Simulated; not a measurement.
# Neighbours in S, shell by shell

S (space group Fm3̄m, No. 225), with a = 3.910 Å. This is the relaxed structure, by PBEsol.

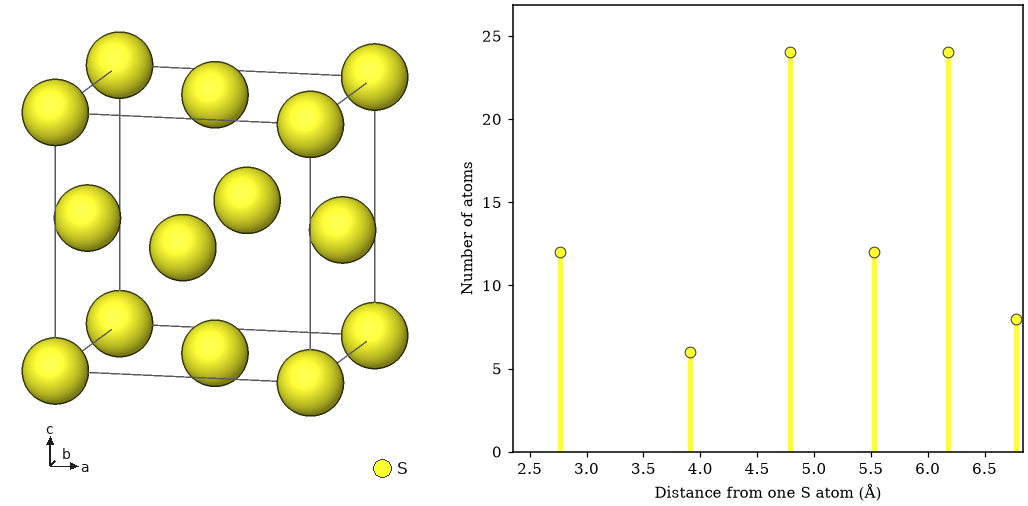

Counting outward from one S, the atoms come in shells: 12 S at 2.76 Å, 6 S at 3.91 Å, 24 S at 4.79 Å and 12 S at 5.53 Å. Twelve nearest neighbours, six at √2 and 24 at √3 times their distance mark a face-centred cubic lattice. A pair distribution function has its peaks at these distances, each broadened by the atoms' motion.

| distance (Å) | element | atoms |
| --- | --- | --- |
| 2.765 | S | 12 |
| 3.910 | S | 6 |
| 4.789 | S | 24 |
| 5.529 | S | 12 |
| 6.182 | S | 24 |
| 6.772 | S | 8 |

The run says nothing on whether this crystal structure is the stable one.

The underlying crystal structure is not the ambient form of S, or its cell was measured under non-ambient conditions.

Run time: 1.9 s on 4 threads of Arm Neoverse V2, shared host (cell relaxation, PBEsol, S, 1 atom, k-mesh 16×16×16, cutoff 707.5 eV).
